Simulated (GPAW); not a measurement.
## GaNi3C: what the settings do to the optical spectrum

How far do the settings move the optical read-outs of GaNi3C?

Calculated with GPAW 26.7.0; DFT, PBE, plane-wave PAW (GPAW data sets), scalar-relativistic, RPA, optical limit.

### 1. The structure

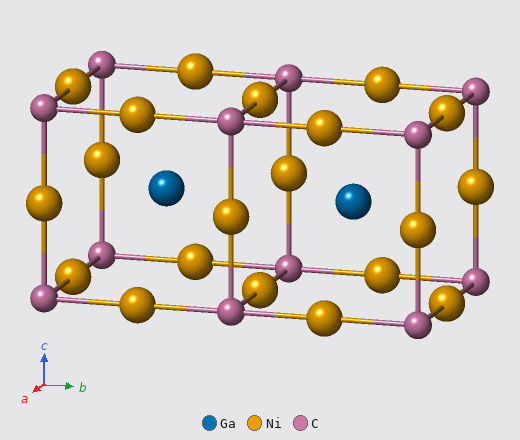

Start, viewed slightly off an axis; gallium blue, nickel orange, carbon pink. 1×2×1 cells are drawn. Some periodic images of atoms are drawn too.

As a file:

```cif
data_structure
_symmetry_space_group_name_H-M 'Pm-3m'
_symmetry_Int_Tables_number 221
_cell_length_a 3.7756
_cell_length_b 3.7756
_cell_length_c 3.7756
_cell_angle_alpha 90.000
_cell_angle_beta 90.000
_cell_angle_gamma 90.000
_cell_volume 53.82
loop_
_atom_site_label
_atom_site_type_symbol
_atom_site_symmetry_multiplicity
_atom_site_Wyckoff_symbol
_atom_site_fract_x
_atom_site_fract_y
_atom_site_fract_z
_atom_site_occupancy
Ga1 Ga 1 b 0.50000 0.50000 0.50000 1
Ni1 Ni 3 d 0.00000 0.00000 0.50000 1
C1 C 1 a 0.00000 0.00000 0.00000 1
```

### 2. Ground state

First the ground state: is it a metal or has it a gap?

This step: DFT, PBE, plane-wave PAW (GPAW data sets), scalar-relativistic, ground state (GPAW 26.7.0).

gs.py reads:

```python
from ase import Atoms
from ase.dft.bandgap import bandgap
from gpaw import GPAW, PW, FermiDirac

atoms = Atoms(['Ga', 'Ni', 'Ni', 'Ni', 'C'],
              cell=[[3.77559100, 0.00000000, 0.00000000],
                    [0.00000000, 3.77559100, 0.00000000],
                    [0.00000000, 0.00000000, 3.77559100]],
              scaled_positions=[[0.50000000, 0.50000000, 0.50000000],
                                [0.00000000, 0.00000000, 0.50000000],
                                [0.00000000, 0.50000000, 0.00000000],
                                [0.50000000, 0.00000000, 0.00000000],
                                [0.00000000, 0.00000000, 0.00000000]],
              pbc=[True, True, True])
atoms.set_initial_magnetic_moments([0.0, 1.0, 1.0, 1.0, 0.0])
atoms.calc = GPAW(mode=PW(450), xc='PBE', kpts={'size': (6, 6, 6), 'gamma': True},
                  occupations=FermiDirac(0.05), maxiter=150, txt='gs.txt')
print('energy (eV)', atoms.get_potential_energy())
print('Fermi level (eV)', atoms.calc.get_fermi_level())
print('valence electrons', atoms.calc.get_number_of_electrons())
print('gap (eV)', bandgap(atoms.calc, output=None)[0])
print('direct gap (eV)', bandgap(atoms.calc, direct=True, output=None)[0])
print('moments', atoms.get_magnetic_moments().round(3).tolist())
atoms.calc.write('gs.gpw')
```

Run with:

```sh
$ OMP_NUM_THREADS=1 python gs.py
```

Numbers of over 12 decimals in the logs are rounded to 6 here.

What it wrote:

```text
__  _  _
 | _ |_)|_||  |
 |__||  | ||/\| - 26.7.0

Versions:
  Python: 3.12.14
  ASE:    3.29.0
  Numpy:  2.5.5
  Scipy:  1.18.1
  Libxc:  7.0.0

Input parameters:
  mode=PW(ecut=450.000000),
  kpts=MonkhorstPack(size=(6, 6, 6), gamma=True),
  maxiter=150,
  occupations=Occupations(name='fermi-dirac', width=0.05, fixmagmom=False),
  xc=XC(name='PBE')

Diagonalizing LCAO Hamiltonian
Converting LCAO to pw mode
[...]
|         35 |        20.471 |     0.000 |        20.471 |     0.000 |
|        ... |               |           |               |           |
|         38 |        24.862 |     0.000 |        24.862 |     0.000 |

No gap
No difference between direct/indirect transitions

--- standard output ---
energy (eV) -34.078824
Fermi level (eV) 9.159830
valence electrons 55.0
gap (eV) 0.0
direct gap (eV) 0.0
moments [-0.0, 0.0, 0.0, 0.0, 0.0]
[key lines of the parts left out:]
Converged in 12 steps
Free energy:     -34.094281
dipole moment: (-22.831285, -22.831285, -22.831285)  # |e|*Ang
```

Run time: 34 s. Hardware: 1 thread of Arm Neoverse V2, shared host; peak memory 0.18 GiB.

Read-outs, printed or worked out from the files:

```
energy       : -34.08 eV
Fermi energy : 9.160 eV
electrons    : 55
```

There are states at the Fermi level within the smearing, so the occupations stay smeared and the carriers get a Drude term.

### 3. Bands for the response

The response needs many more empty bands than the density does.

This step: DFT, PBE, plane-wave PAW (GPAW data sets), scalar-relativistic, bands at fixed density (GPAW 26.7.0).

nscf.py reads:

```python
from ase.dft.bandgap import bandgap
from gpaw import GPAW, FermiDirac

calc = GPAW('gs.gpw').fixed_density(kpts={'size': (10, 10, 10), 'gamma': True}, nbands=54, convergence={'bands': 48},
                                    occupations=FermiDirac(0.05), txt='nscf.txt')
print('gap (eV)', bandgap(calc, output=None)[0])
print('direct gap (eV)', bandgap(calc, direct=True, output=None)[0])
print('top band over the Fermi level (eV)', min(calc.get_eigenvalues(kpt=k)[47] for k in range(len(calc.get_ibz_k_points()))) - calc.get_fermi_level())
calc.write('full.gpw', mode='all')
```

Run with:

```sh
$ OMP_NUM_THREADS=1 python nscf.py
```

What it wrote:

```text
Diagonalizing LCAO Hamiltonian
Converting LCAO to pw mode
convergence criteria:
- Maximum integral of absolute [eigenst]ate change: 4e-08 eV^2 / valence electron
maximum number of iterations: 150

SCF iterations
|iter     |      energy | eigst |  dens |  magmom |
|iter:   1||             | +2.17 |       |  +0.0001|
|iter:   2||             | +1.33 |       |  +0.0001|
|iter:   3||             | +0.25 |       |  +0.0001|
[...]
|iter:  10||             | -5.92 |       |  +0.0001|
|iter:  11||             | -6.80 |       |  +0.0001|
|iter:  12||             | -7.46c|       |  +0.0001|
SCF steps: 12
  __  _  _
 | _ |_)|_||  |
 |__||  | ||/\| - 26.7.0

Versions:
  Python: 3.12.14
  ASE:    3.29.0
  Numpy:  2.5.5
  Scipy:  1.18.1
  Libxc:  7.0.0

Input parameters:
  mode=PW(ecut=450.000000),
  convergence={'bands': 48},
  gpts=array([20, 20, 20]),
  kpts=MonkhorstPack(size=(10, 10, 10), gamma=True),
  maxiter=150,
  nbands=54,
  occupations=Occupations(name='fermi-dirac', width=0.05, fixmagmom=False),
  parallel={},
  xc=XC(name='PBE')

--- standard output ---
gap (eV) 0.0
direct gap (eV) 0.0
top band over the Fermi level (eV) 19.576682
```

It took 1.8 min on 1 thread; peak memory 0.3 GiB.

### 4. Dielectric function, RPA

Transitions between filled and empty bands, summed over the zone, give the optical response, so mesh, band count and broadening shape it.

The induced potential is part of this response.

This step: DFT, PBE, plane-wave PAW (GPAW data sets), scalar-relativistic, RPA, optical limit (GPAW 26.7.0).

df.py reads:

```python
from gpaw.response.df import DielectricFunction

df = DielectricFunction('full.gpw', frequencies={'type': 'nonlinear', 'domega0': 0.03, 'omega2': 8},
                        ecut=80,
                        eta=0.2,
                        nbands=48,
                        rate=0.05,
                        txt='df.txt')
for direction in ['x']:
    df.get_dielectric_function(xc='RPA', direction=direction, filename=f'df_{direction}.csv')
```

Run with:

```sh
$ OMP_NUM_THREADS=1 python df.py
```

What it wrote:

```text
Using integrator: PointIntegrator
NonLinearFrequencyDescriptor(from 0.000 to 88.070 eV, 529 points)
Nonperiodic BCs:  [False False False]
Using integrator: PointIntegrator
NonLinearFrequencyDescriptor(from 0.000 to 88.070 eV, 529 points)
Nonperiodic BCs:  [False False False]
Using integrator: PointIntegrator

Calculating chi0 body with:
    Ground state adapter containing:
    Number of spins: 2
    Number of kpoints: 1000
    Number of irreducible kpoints: 56
    Number of completely occupied states: 26
    Number of partially occupied states: 29

[...]
Integral kind: spectral function wings

Calculating drude chi0 with:
    Number of frequency points:529
    Plasma frequency decay rate: 0.05 eV

    Ground state adapter containing:
    Number of spins: 2
    Number of kpoints: 1000
    Number of irreducible kpoints: 56
    Number of completely occupied states: 26
    Number of partially occupied states: 29

Symmetries of q_c:
    Direct symmetries (Uq -> q): 48
    Indirect symmetries (TUq -> q): 0
In total 48 allowed symmetries.

56 groups of equivalent kpoints. 94.400000% reduction.

Integral kind: intraband
Plasma frequency:
[[3.68+0.j 0.  +0.j 0.  +0.j]
 [0.  +0.j 3.68+0.j 0.  +0.j]
 [0.  +0.j 0.  +0.j 3.68+0.j]]
```

The job ended after 23 s (1 thread; peak memory 0.45 GiB).

Sum at mesh points, not converged in k. Im ε, E ∥ x against photon energy; read off at these points:

```tsv
photon energy (eV)	Im ε, E ∥ x
1.0	22.7
2.0	8.53
3.0	9.17
4.0	12.3
4.3	13.2
5.0	11.4
6.0	6.07
7.0	5.52
8.0	3.99
9.0	3.44
10.0	2.71
11.0	2.51
12.0	2.06
13.0	1.57
14.0	1.06
15.0	0.815
16.0	0.737
17.0	0.622
18.0	0.675
19.0	0.696
```

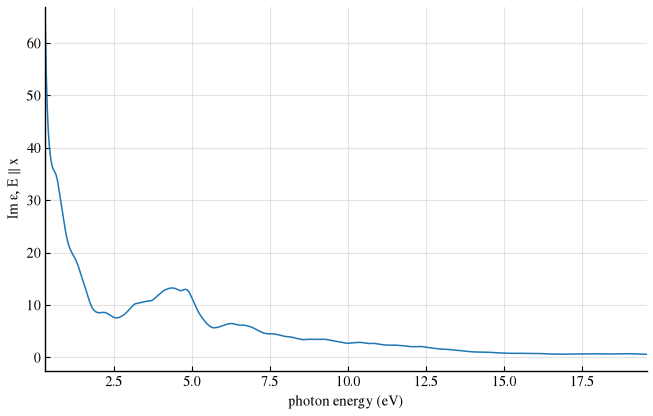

Im ε, E ∥ x, plotted against photon energy.

The Im ε, E ∥ x has a distinct peak at 4.33 eV. 

### 5. Local-field cutoff, 15 eV

Local fields come from the short-wavelength part of the response; the cutoff sets how many plane waves describe it.

df.py: that of step 4 with these lines changed.

```diff
@@ -3,3 +3,3 @@
 df = DielectricFunction('full.gpw', frequencies={'type': 'nonlinear', 'domega0': 0.03, 'omega2': 8},
-                        ecut=80,
+                        ecut=15,
                         eta=0.2,
```

Run with:

```sh
$ OMP_NUM_THREADS=1 python df.py
```

What it wrote:

```text
Using integrator: PointIntegrator
NonLinearFrequencyDescriptor(from 0.000 to 88.070 eV, 529 points)
Nonperiodic BCs:  [False False False]
Using integrator: PointIntegrator
NonLinearFrequencyDescriptor(from 0.000 to 88.070 eV, 529 points)
Nonperiodic BCs:  [False False False]
Using integrator: PointIntegrator

Calculating chi0 body with:
    Ground state adapter containing:
    Number of spins: 2
    Number of kpoints: 1000
    Number of irreducible kpoints: 56
    Number of completely occupied states: 26
    Number of partially occupied states: 29

[...]
Integral kind: spectral function wings

Calculating drude chi0 with:
    Number of frequency points:529
    Plasma frequency decay rate: 0.05 eV

    Ground state adapter containing:
    Number of spins: 2
    Number of kpoints: 1000
    Number of irreducible kpoints: 56
    Number of completely occupied states: 26
    Number of partially occupied states: 29

Symmetries of q_c:
    Direct symmetries (Uq -> q): 48
    Indirect symmetries (TUq -> q): 0
In total 48 allowed symmetries.

56 groups of equivalent kpoints. 94.400000% reduction.

Integral kind: intraband
Plasma frequency:
[[3.68+0.j 0.  +0.j 0.  +0.j]
 [0.  +0.j 3.68+0.j 0.  +0.j]
 [0.  +0.j 0.  +0.j 3.68+0.j]]
```

Wall time 21 s (1 thread); peak memory 0.28 GiB.

The local-field cutoff is low, so local fields may not be converged.

The Im ε has structure finer than the step of the table below, so its rows give means over 2 eV, whole bins alone (the curve runs from 0.305 to 19.6 eV). Peaks (eV: height): base run 4.3: 13.2; local-field cutoff, 15 eV 4.3: 13.8.

The runs together. Table of Im ε by photon energy; means over each step:

```tsv
photon energy (eV)	base run	local-field cutoff, 15 eV
2	11.5	11.6
4	11.8	12.0
6	6.66	6.38
8	4.08	3.99
10	2.94	2.97
12	2.10	2.24
14	1.14	1.11
16	0.715	0.693
18	0.661	0.664
```

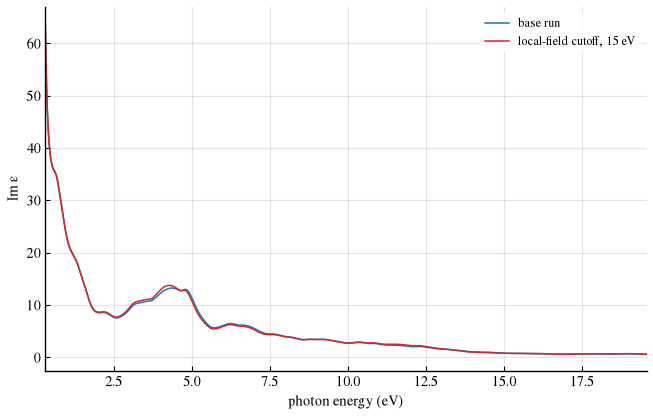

Im ε, plotted against photon energy.

### 6. Coarser mesh, 6×6×6

The spectrum is a sum over the zone, so the mesh is the first thing to converge.

This step: DFT, PBE, plane-wave PAW (GPAW data sets), scalar-relativistic, bands at fixed density (GPAW 26.7.0).

nscf.py: that of step 3 with these lines changed.

```diff
@@ -3,3 +3,3 @@
 
-calc = GPAW('gs.gpw').fixed_density(kpts={'size': (10, 10, 10), 'gamma': True}, nbands=54, convergence={'bands': 48},
+calc = GPAW('gs.gpw').fixed_density(kpts={'size': (6, 6, 6), 'gamma': True}, nbands=54, convergence={'bands': 48},
                                     occupations=FermiDirac(0.05), txt='nscf.txt')
```

Run with:

```sh
$ OMP_NUM_THREADS=1 python nscf.py
```

What it wrote:

```text
Diagonalizing LCAO Hamiltonian
Converting LCAO to pw mode
convergence criteria:
- Maximum integral of absolute [eigenst]ate change: 4e-08 eV^2 / valence electron
maximum number of iterations: 150

SCF iterations
|iter     |      energy | eigst |  dens |  magmom |
|iter:   1||             | +2.16 |       |  +0.0001|
|iter:   2||             | +1.34 |       |  +0.0001|
|iter:   3||             | +0.23 |       |  +0.0001|
[...]
|iter:  10||             | -6.31 |       |  +0.0001|
|iter:  11||             | -7.19 |       |  +0.0001|
|iter:  12||             | -7.72c|       |  +0.0001|
SCF steps: 12
  __  _  _
 | _ |_)|_||  |
 |__||  | ||/\| - 26.7.0

Versions:
  Python: 3.12.14
  ASE:    3.29.0
  Numpy:  2.5.5
  Scipy:  1.18.1
  Libxc:  7.0.0

Input parameters:
  mode=PW(ecut=450.000000),
  convergence={'bands': 48},
  gpts=array([20, 20, 20]),
  kpts=MonkhorstPack(size=(6, 6, 6), gamma=True),
  maxiter=150,
  nbands=54,
  occupations=Occupations(name='fermi-dirac', width=0.05, fixmagmom=False),
  parallel={},
  xc=XC(name='PBE')

--- standard output ---
gap (eV) 0.0
direct gap (eV) 0.0
top band over the Fermi level (eV) 19.576682
```

The job ended after 43 s (1 thread; peak memory 0.21 GiB).

### 7. Dielectric function on the coarser mesh, 6×6×6

A change of the response mesh tests the sum over the zone.

This step: DFT, PBE, plane-wave PAW (GPAW data sets), scalar-relativistic, RPA, optical limit (GPAW 26.7.0).

df.py: that of step 5 with these lines changed.

```diff
@@ -3,3 +3,3 @@
 df = DielectricFunction('full.gpw', frequencies={'type': 'nonlinear', 'domega0': 0.03, 'omega2': 8},
-                        ecut=15,
+                        ecut=80,
                         eta=0.2,
```

Run with:

```sh
$ OMP_NUM_THREADS=1 python df.py
```

What it wrote:

```text
Using integrator: PointIntegrator
NonLinearFrequencyDescriptor(from 0.000 to 88.070 eV, 529 points)
Nonperiodic BCs:  [False False False]
Using integrator: PointIntegrator
NonLinearFrequencyDescriptor(from 0.000 to 88.070 eV, 529 points)
Nonperiodic BCs:  [False False False]
Using integrator: PointIntegrator

Calculating chi0 body with:
    Ground state adapter containing:
    Number of spins: 2
    Number of kpoints: 216
    Number of irreducible kpoints: 20
    Number of completely occupied states: 26
    Number of partially occupied states: 29

[...]
Integral kind: spectral function wings

Calculating drude chi0 with:
    Number of frequency points:529
    Plasma frequency decay rate: 0.05 eV

    Ground state adapter containing:
    Number of spins: 2
    Number of kpoints: 216
    Number of irreducible kpoints: 20
    Number of completely occupied states: 26
    Number of partially occupied states: 29

Symmetries of q_c:
    Direct symmetries (Uq -> q): 48
    Indirect symmetries (TUq -> q): 0
In total 48 allowed symmetries.

20 groups of equivalent kpoints. 90.740741% reduction.

Integral kind: intraband
Plasma frequency:
[[5.69-0.j 0.  +0.j 0.  +0.j]
 [0.  +0.j 5.69-0.j 0.  +0.j]
 [0.  +0.j 0.  +0.j 5.69-0.j]]
```

The job ended after 11 s (1 thread; peak memory 0.44 GiB).

The sum runs over mesh points 0.28 Å⁻¹ apart with no interpolation, so peaks are partly noise of the mesh, and the Drude plasma energy, a sum over the Fermi surface, isn't converged.

The runs together. Table of Im ε by photon energy; read off at these points:

```tsv
photon energy (eV)	base run	dielectric function on the coarser mesh, 6×6×6
1.0	22.7	29.7
2.0	8.53	10.1
3.0	9.17	9.15
4.0	12.3	12.6
4.3	13.2	12.5
4.5	13.1	14.4
5.0	11.4	10.2
6.0	6.07	5.87
7.0	5.52	5.53
8.0	3.99	4.04
9.0	3.44	3.51
10.0	2.71	2.68
11.0	2.51	2.32
12.0	2.06	2.32
13.0	1.57	1.67
14.0	1.06	0.984
15.0	0.815	0.870
16.0	0.737	0.743
17.0	0.622	0.538
18.0	0.675	0.766
19.0	0.696	0.738
```

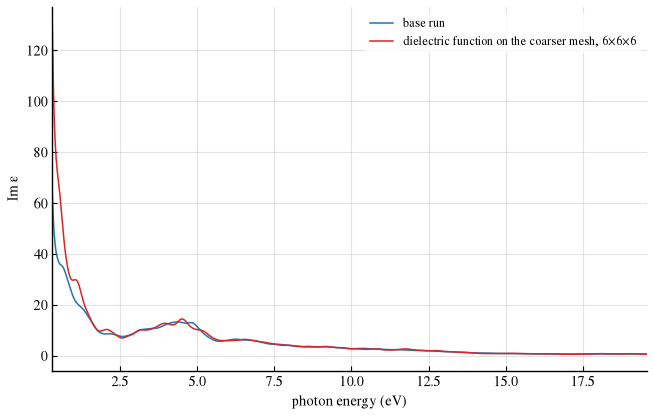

Im ε, plotted against photon energy.

### 8. Outcome

In words: The carriers' damping of 0.05 eV is typed, not computed; it shapes the response at the lowest energies. The magnetic state comes from one start and need not be the lowest. The curves end at 20 eV, about where the summed bands run out. In this version of GPAW the matrix elements of the optical limit are incomplete, which can lower ε − 1 by up to a tenth where first-row anions or d states rule, and shift it by more in d metals. GPAW's carrier term has the form −ωp²/(ω + i·rate)², which damps like twice the rate and fails at low energy, so the curves leave the lowest energies out. In the base run the sum runs over mesh points 0.17 Å⁻¹ apart with no interpolation, so peaks are partly noise of the mesh, and the Drude plasma energy, a sum over the Fermi surface, isn't converged.

[Machine, clock and banner lines and Python warnings are left out of the logs.]

[Logs are printed without paths, hosts, clocks, repeated set-up lines and the standing remarks that a program may print on its own settings, such as how far it seeks lower states.]

[Hosts, paths, dates, database ids (printed as entryN), source tags and the programs' standing remarks are cut or masked in the printed files.]
